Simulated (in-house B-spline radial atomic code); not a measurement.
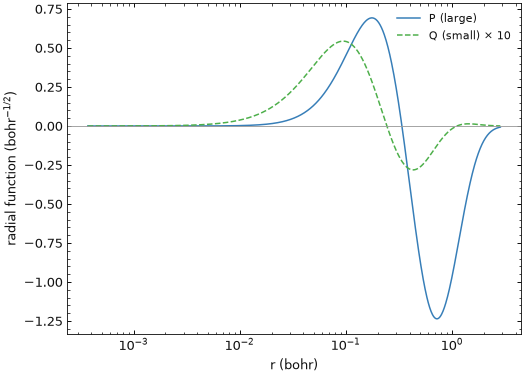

System: Xe¹⁰⁺ (Z = 54, 44 electrons), configuration [Kr] 4d8 (open shells shared over both j by 2j + 1). The calculation used an in-house B-spline radial code at this level: Dirac-Coulomb PBEsol, spherical fractional occupations, Fermi nucleus, basis-set limit.

The plot shows the large and small radial components of one occupied spinor.

Question: Which spinor (n, l, j) is it?

Answer: It is 4d3/2. The spinor has κ = 2: the large component has l = 2 and 1 radial node (r = 0.339 bohr), the small one has l = 1. The small component carries 0.056 % of the norm; ⟨r⟩ = 0.813 bohr and the eigenvalue is −219.5 eV. The nodes of P give n − l − 1 and its extent picks the shell; Q has as many nodes as P for κ < 0 and one more for κ > 0.

Time and hardware: the calculation behind this took 1.6 s on one thread (processor not recorded).
